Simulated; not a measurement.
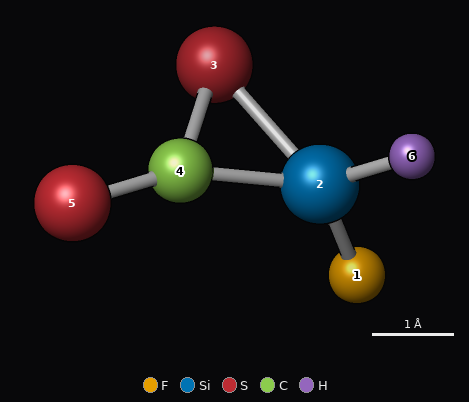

The structure as given in the input (ball-and-stick view, seen at a tilt; atoms are numbered from 1 in the order of the input). Bond lengths as drawn: C–S 1.60 to 1.80 Å, C–Si 1.81 Å, F–Si 1.58 Å, H–Si 1.47 Å and S–Si 2.09 Å.

Run report: CHFS₂Si, molecular dynamics (part 1 of 2)

System: CHFS₂Si, SMILES F[SiH]1SC1=S.
Method: RKS revPBE-d3bjatm/def2-SVP.

The geometry comes from this level: PBE0-D4/def2-TZVP. Figures and captions count atoms from 1; the log counts them from 0 in places.

Input file:
```yaml
crystal:
  periodic: [false, false, false]
  atoms:
    - {symbol: F, position_ang: [-0.922985, -1.129723, 1.486830]}
    - {symbol: Si, position_ang: [0.077813, -0.145879, 0.753946]}
    - {symbol: S, position_ang: [1.216490, -0.857824, -0.851410]}
    - {symbol: C, position_ang: [-0.157199, 0.301992, -0.987024]}
    - {symbol: S, position_ang: [-0.855494, 1.039438, -2.219151]}
    - {symbol: H, position_ang: [0.683374, 0.727996, 1.770609]}
basis:
  gaussian: {orbitals: def2-SVP}
hamiltonian: {xc: {name: revPBE}, dispersion: d3bjatm}
md: {timestep: 2 fs, n_steps: 30, ensemble: nvt_langevin, temperature: 1000, initial_velocities: maxwell_boltzmann, friction: 0.01, seed: 646}
```

Machine: 2 threads of Intel Xeon @ 2.50GHz, 15 GiB of memory available, shared host.

Launch command:
```bash
dft run in.yaml --threads 2 --pin off --events-out ev --progress --plain --max-ram 4352MiB
```

The program's output:
```
Functional definition: revPBE
  name "revPBE"
  cite "Zhang & Yang, Phys. Rev. Lett. 80, 890 (1998) doi:10.1103/PhysRevLett.80.890"
  cite "Perdew, Burke & Ernzerhof, Phys. Rev. Lett. 77, 3865 (1996) doi:10.1103/PhysRevLett.77.3865"
  parameter kappa = 1.245
  parameter beta = 0.06672455060314922
  exchange = pbe_x(kappa = kappa, mu = beta*pi^2/3)
  correlation = pbe_c(beta = beta)
970 factors; their error is unknown
mean field evaluation 1: about -33294.8695 eV, gradient 5.0e1 eV
mean field evaluation 2: about -33273.6165 eV, gradient 1.0e2 eV
mean field evaluation 4: about -33299.8304 eV, gradient 1.3e1 eV
mean field evaluation 8: about -33300.4158 eV, gradient 1.6e-1 eV
mean field evaluation 16: about -33300.3355 eV, gradient 4.2e-4 eV
mean field -33300.33545346 eV, -1223.7647561365 hartree, gradient 3.8e-5 eV, S^2 0.000000; 0 other end points of the search recorded, 0 dependent functions left out
the calculation of the forces begins
reference -33300.33548471 eV, -1223.7647572851 hartree; 31, 31 occupied and 56, 56 virtual orbitals, 970 factors
md step     0: t =     0.00 fs  T =   833.3 K  F+E_penalty+E_count = -33300.79193518 eV  E_kin = 0.646300 eV  (29 SCF iters)
these checks for a lower state are left out or cut short: starts, cluster_reference, orbital_swaps, neighbouring_geometries, increment
970 factors; their error is unknown
mean field -33300.30852694 eV, -1223.7637666053 hartree, gradient 1.2e-5 eV, S^2 0.000000; 0 other end points of the search recorded, 0 dependent functions left out
the calculation of the forces begins
reference -33300.30855804 eV, -1223.7637677482 hartree; 31, 31 occupied and 56, 56 virtual orbitals, 970 factors
md step     1: t =     2.00 fs  T =   830.6 K  F+E_penalty+E_count = -33300.76535154 eV  E_kin = 0.644210 eV  (30 SCF iters, 5 dispersion substeps)
[... from here on the SCF iterations and repeated set-up lines of each step are left out, up to the last step ...]
md step     2: t =     4.00 fs  T =   753.3 K  F+E_penalty+E_count = -33300.72771338 eV  E_kin = 0.584248 eV  (32 SCF iters, 5 dispersion substeps)
md step     3: t =     6.00 fs  T =   749.2 K  F+E_penalty+E_count = -33300.67022644 eV  E_kin = 0.581024 eV  (32 SCF iters, 5 dispersion substeps)
md step     4: t =     8.00 fs  T =   666.2 K  F+E_penalty+E_count = -33300.60880417 eV  E_kin = 0.516648 eV  (33 SCF iters, 5 dispersion substeps)
md step     5: t =    10.00 fs  T =   663.3 K  F+E_penalty+E_count = -33300.61793730 eV  E_kin = 0.514450 eV  (33 SCF iters, 5 dispersion substeps)
md step     6: t =    12.00 fs  T =   842.1 K  F+E_penalty+E_count = -33300.68543457 eV  E_kin = 0.653076 eV  (32 SCF iters, 5 dispersion substeps)
md step     7: t =    14.00 fs  T =   891.2 K  F+E_penalty+E_count = -33300.65556792 eV  E_kin = 0.691196 eV  (31 SCF iters, 5 dispersion substeps)
md step     8: t =    16.00 fs  T =   697.7 K  F+E_penalty+E_count = -33300.53450017 eV  E_kin = 0.541071 eV  (32 SCF iters, 5 dispersion substeps)
md step     9: t =    18.00 fs  T =   588.4 K  F+E_penalty+E_count = -33300.46541947 eV  E_kin = 0.456369 eV  (31 SCF iters, 5 dispersion substeps)
md step    10: t =    20.00 fs  T =   561.4 K  F+E_penalty+E_count = -33300.41978631 eV  E_kin = 0.435423 eV  (31 SCF iters, 5 dispersion substeps)
md step    11: t =    22.00 fs  T =   436.2 K  F+E_penalty+E_count = -33300.40631327 eV  E_kin = 0.338325 eV  (31 SCF iters, 5 dispersion substeps)
md step    12: t =    24.00 fs  T =   653.3 K  F+E_penalty+E_count = -33300.43577986 eV  E_kin = 0.506663 eV  (32 SCF iters, 5 dispersion substeps)
md step    13: t =    26.00 fs  T =   567.4 K  F+E_penalty+E_count = -33300.46000147 eV  E_kin = 0.440045 eV  (31 SCF iters, 5 dispersion substeps)
md step    14: t =    28.00 fs  T =   517.5 K  F+E_penalty+E_count = -33300.48747473 eV  E_kin = 0.401347 eV  (32 SCF iters, 5 dispersion substeps)
md step    15: t =    30.00 fs  T =   442.2 K  F+E_penalty+E_count = -33300.48196598 eV  E_kin = 0.342925 eV  (33 SCF iters, 5 dispersion substeps)
md step    16: t =    32.00 fs  T =   470.2 K  F+E_penalty+E_count = -33300.41894700 eV  E_kin = 0.364681 eV  (32 SCF iters, 5 dispersion substeps)
md step    17: t =    34.00 fs  T =   462.8 K  F+E_penalty+E_count = -33300.38426873 eV  E_kin = 0.358946 eV  (31 SCF iters, 5 dispersion substeps)
md step    18: t =    36.00 fs  T =   454.1 K  F+E_penalty+E_count = -33300.44748788 eV  E_kin = 0.352168 eV  (30 SCF iters, 5 dispersion substeps)
md step    19: t =    38.00 fs  T =   402.8 K  F+E_penalty+E_count = -33300.48847495 eV  E_kin = 0.312364 eV  (32 SCF iters, 5 dispersion substeps)
md step    20: t =    40.00 fs  T =   384.4 K  F+E_penalty+E_count = -33300.48525284 eV  E_kin = 0.298090 eV  (32 SCF iters, 5 dispersion substeps)
md step    21: t =    42.00 fs  T =   366.9 K  F+E_penalty+E_count = -33300.48951038 eV  E_kin = 0.284544 eV  (32 SCF iters, 5 dispersion substeps)
md step    22: t =    44.00 fs  T =   525.6 K  F+E_penalty+E_count = -33300.50173795 eV  E_kin = 0.407635 eV  (32 SCF iters, 5 dispersion substeps)
md step    23: t =    46.00 fs  T =   503.7 K  F+E_penalty+E_count = -33300.46823505 eV  E_kin = 0.390687 eV  (32 SCF iters, 5 dispersion substeps)
md step    24: t =    48.00 fs  T =   438.8 K  F+E_penalty+E_count = -33300.42402394 eV  E_kin = 0.340308 eV  (32 SCF iters, 5 dispersion substeps)
md step    25: t =    50.00 fs  T =   537.8 K  F+E_penalty+E_count = -33300.49366755 eV  E_kin = 0.417078 eV  (31 SCF iters, 5 dispersion substeps)
md step    26: t =    52.00 fs  T =   824.3 K  F+E_penalty+E_count = -33300.57807946 eV  E_kin = 0.639255 eV  (31 SCF iters, 5 dispersion substeps)
md step    27: t =    54.00 fs  T =   936.2 K  F+E_penalty+E_count = -33300.60174342 eV  E_kin = 0.726098 eV  (32 SCF iters, 5 dispersion substeps)
md step    28: t =    56.00 fs  T =  1027.1 K  F+E_penalty+E_count = -33300.60474100 eV  E_kin = 0.796600 eV  (33 SCF iters, 5 dispersion substeps)
md step    29: t =    58.00 fs  T =   932.4 K  F+E_penalty+E_count = -33300.58290158 eV  E_kin = 0.723162 eV  (32 SCF iters, 5 dispersion substeps)
these checks for a lower state are left out or cut short: starts, cluster_reference, orbital_swaps, neighbouring_geometries, increment
970 factors; their error is unknown
mean field -33300.08648522 eV, -1223.7556067226 hartree, gradient 9.0e-6 eV, S^2 0.000000; 0 other end points of the search recorded, 0 dependent functions left out
the calculation of the forces begins
reference -33300.08651687 eV, -1223.7556078855 hartree; 31, 31 occupied and 56, 56 virtual orbitals, 970 factors
970 factors; their error is unknown
mean field evaluation 256: about -33300.0012 eV, gradient 6.8e0 eV
mean field -33300.08648522 eV, -1223.7556067226 hartree, gradient 8.8e-6 eV, S^2 0.000000; 1 other end points of the search recorded, 0 dependent functions left out
the calculation of the forces begins
reference -33300.08651687 eV, -1223.7556078855 hartree; 31, 31 occupied and 56, 56 virtual orbitals, 970 factors
md step    30: t =    60.00 fs  T =  1060.2 K  F+E_penalty+E_count = -33300.53575534 eV  E_kin = 0.822254 eV  (30 SCF iters, 5 dispersion substeps)
```

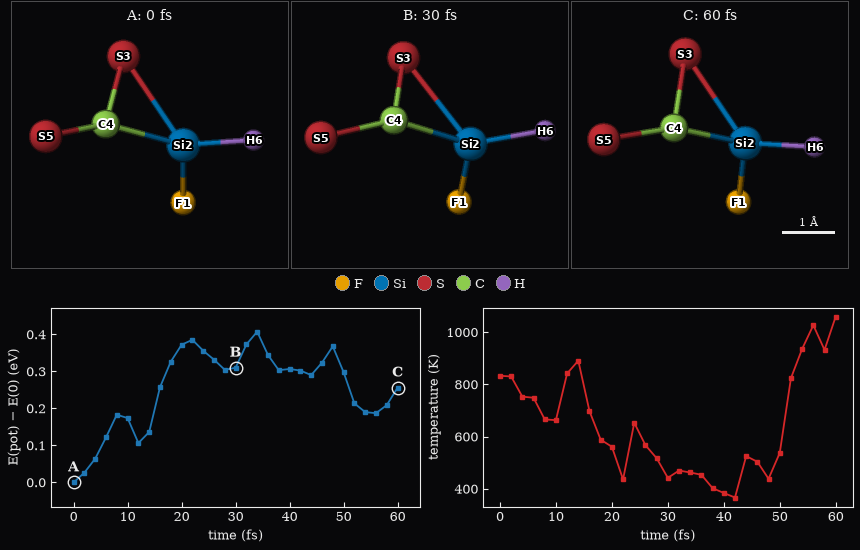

Frames of the molecular dynamics (ball-and-stick, seen at a tilt) above the curves, on which the letters mark them. The trajectory kept here has 31 frames over 60 fs. The temperature starts at 833 K, ranges from 367 to 1060 K and averages 611 K over the second half. The potential energy ends 0.256 eV above its first value. After an unweighted best fit of the last frame on the first, the root-mean-square displacement is 0.13 Å.

```
Total energy: -33300.53578698 eV, -1223.7721182578 hartree
Atom 0 at    -0.679497    -1.267406     1.559518 Å, force    -0.294445    -0.194520     0.502848 eV/Å
Atom 1 at     0.247200    -0.145072     0.848513 Å, force     0.821028     0.052618     1.269773 eV/Å
Atom 2 at     1.367152    -0.903673    -0.790060 Å, force    -0.424912     0.763668     0.454417 eV/Å
Atom 3 at    -0.207576     0.395564    -0.753377 Å, force    -1.444877     0.238750    -4.245936 eV/Å
Atom 4 at    -1.106758     0.864770    -2.080649 Å, force     1.261636    -0.370899     2.049781 eV/Å
Atom 5 at     0.647269     0.928241     1.833201 Å, force     0.081569    -0.489619    -0.030884 eV/Å
Dipole moment:     0.131874     0.131747     0.289459 e Å
```

Trajectory as extended XYZ (Å, eV, eV/Å), 31 frames, from step=0 to step=30:
```
6
Properties=species:S:1:pos:R:3:forces:R:3 step=0 time_fs=0.0 energy=-33300.79194 temperature=833.3
F    -0.9230   -1.1297    1.4868   -1.1853  -1.2309   0.9176
Si    0.0778   -0.1459    0.7539    0.6289   1.1946  -0.1272
S     1.2165   -0.8578   -0.8514    1.0454  -0.8059  -0.4701
C    -0.1572    0.3020   -0.9870   -0.1452   0.1236   0.2816
S    -0.8555    1.0394   -2.2192   -0.5199   0.5366  -0.8545
H     0.6834    0.7280    1.7706    0.1761   0.1820   0.2527
6
Properties=species:S:1:pos:R:3:forces:R:3 step=1 time_fs=2.0 energy=-33300.76535 temperature=830.6
F    -0.9254   -1.1315    1.4874   -0.6327  -0.6759   0.5286
Si    0.1008   -0.1315    0.7625   -0.3645   0.0548   0.0896
S     1.2041   -0.8576   -0.8535    1.2810  -0.9704  -0.4963
C    -0.1423    0.3033   -0.9618   -0.8740   0.8924  -1.1836
S    -0.8662    1.0290   -2.2311    0.0158  -0.0062   0.1964
H     0.6792    0.7025    1.7674    0.5744   0.7052   0.8653
6
Properties=species:S:1:pos:R:3:forces:R:3 step=2 time_fs=4.0 energy=-33300.72771 temperature=753.3
F    -0.9304   -1.1377    1.4911    0.0159  -0.0341   0.1301
Si    0.1243   -0.1183    0.7695   -0.9044  -0.3444   1.1631
S     1.1933   -0.8567   -0.8539    1.5235  -1.1555  -0.5761
C    -0.1277    0.3068   -0.9417   -1.4989   1.4798  -2.3190
S    -0.8782    1.0207   -2.2429    0.4522  -0.3905   1.0116
H     0.7105    0.7155    1.7949    0.4116   0.4447   0.5903
6
Properties=species:S:1:pos:R:3:forces:R:3 step=3 time_fs=6.0 energy=-33300.67023 temperature=749.2
F    -0.9357   -1.1473    1.4950    0.5770   0.5188  -0.1727
Si    0.1462   -0.1076    0.7777   -1.0090  -0.2013   2.4562
S     1.1864   -0.8565   -0.8528    1.6145  -1.2290  -0.6481
C    -0.1214    0.3126   -0.9281   -1.8191   1.7602  -2.9284
S    -0.8915    1.0121   -2.2531    0.7334  -0.6053   1.5320
H     0.7711    0.7450    1.8533   -0.0968  -0.2435  -0.2389
6
Properties=species:S:1:pos:R:3:forces:R:3 step=4 time_fs=8.0 energy=-33300.60880 temperature=666.2
F    -0.9368   -1.1591    1.4982    0.9623   0.9152  -0.3482
Si    0.1656   -0.0975    0.7913   -1.0687  -0.1687   2.8264
S     1.1838   -0.8581   -0.8518    1.4751  -1.1072  -0.6248
C    -0.1212    0.3233   -0.9243   -1.7775   1.6607  -2.8398
S    -0.9062    1.0029   -2.2600    0.8605  -0.6620   1.7500
H     0.8357    0.7566    1.9102   -0.4517  -0.6379  -0.7635
6
Properties=species:S:1:pos:R:3:forces:R:3 step=5 time_fs=10.0 energy=-33300.61794 temperature=663.3
F    -0.9347   -1.1671    1.5009    1.2106   1.1810  -0.4419
Si    0.1842   -0.0871    0.8077   -1.2880  -0.3411   2.3144
S     1.1831   -0.8584   -0.8509    1.2456  -0.9022  -0.5740
C    -0.1232    0.3408   -0.9320   -1.4720   1.2779  -2.1428
S    -0.9200    0.9946   -2.2636    0.8366  -0.5742   1.6673
H     0.8859    0.7358    1.9401   -0.5328  -0.6414  -0.8232
6
Properties=species:S:1:pos:R:3:forces:R:3 step=6 time_fs=12.0 energy=-33300.68543 temperature=842.1
F    -0.9314   -1.1700    1.5061    1.3541   1.3570  -0.4815
Si    0.1987   -0.0739    0.8280   -1.7418  -0.8191   0.9945
S     1.1832   -0.8584   -0.8481    0.9195  -0.6071  -0.4730
C    -0.1300    0.3631   -0.9494   -0.8909   0.6564  -0.9701
S    -0.9324    0.9864   -2.2643    0.6258  -0.3433   1.2634
H     0.9124    0.6817    1.9342   -0.2666  -0.2440  -0.3332
6
Properties=species:S:1:pos:R:3:forces:R:3 step=7 time_fs=14.0 energy=-33300.65557 temperature=891.2
F    -0.9254   -1.1736    1.5136    1.4202   1.4828  -0.4890
Si    0.2088   -0.0608    0.8501   -2.4661  -1.5575  -0.8683
S     1.1820   -0.8601   -0.8437    0.5524  -0.2530  -0.3535
C    -0.1412    0.3929   -0.9715   -0.0514  -0.1872   0.5521
S    -0.9442    0.9781   -2.2602    0.1707   0.0632   0.4706
H     0.9208    0.6191    1.9063    0.3742   0.4517   0.6880
6
Properties=species:S:1:pos:R:3:forces:R:3 step=8 time_fs=16.0 energy=-33300.53450 temperature=697.7
F    -0.9168   -1.1747    1.5199    1.3935   1.5113  -0.4553
Si    0.2166   -0.0522    0.8693   -2.7711  -1.8007  -1.9952
S     1.1803   -0.8620   -0.8387    0.2586   0.0532  -0.2695
C    -0.1551    0.4272   -0.9911    0.9013  -1.0729   2.1453
S    -0.9553    0.9699   -2.2535   -0.4760   0.5667  -0.5911
H     0.9409    0.5805    1.9099    0.6936   0.7424   1.1659
6
Properties=species:S:1:pos:R:3:forces:R:3 step=9 time_fs=18.0 energy=-33300.46542 temperature=588.4
F    -0.9047   -1.1696    1.5237    1.2245   1.3858  -0.3452
Si    0.2204   -0.0481    0.8859   -2.2086  -1.3082  -1.9790
S     1.1801   -0.8639   -0.8336    0.0511   0.2837  -0.1829
C    -0.1658    0.4586   -1.0019    1.6770  -1.7597   3.3827
S    -0.9658    0.9612   -2.2467   -1.0662   0.9752  -1.5250
H     0.9829    0.5722    1.9510    0.3222   0.4232   0.6495
```

The run behind this (6 atoms in its input) took 41 s (wall time) on 2 threads of Intel Xeon Platinum 8259CL. The machine was shared, so the time is rough. The program was a development build.
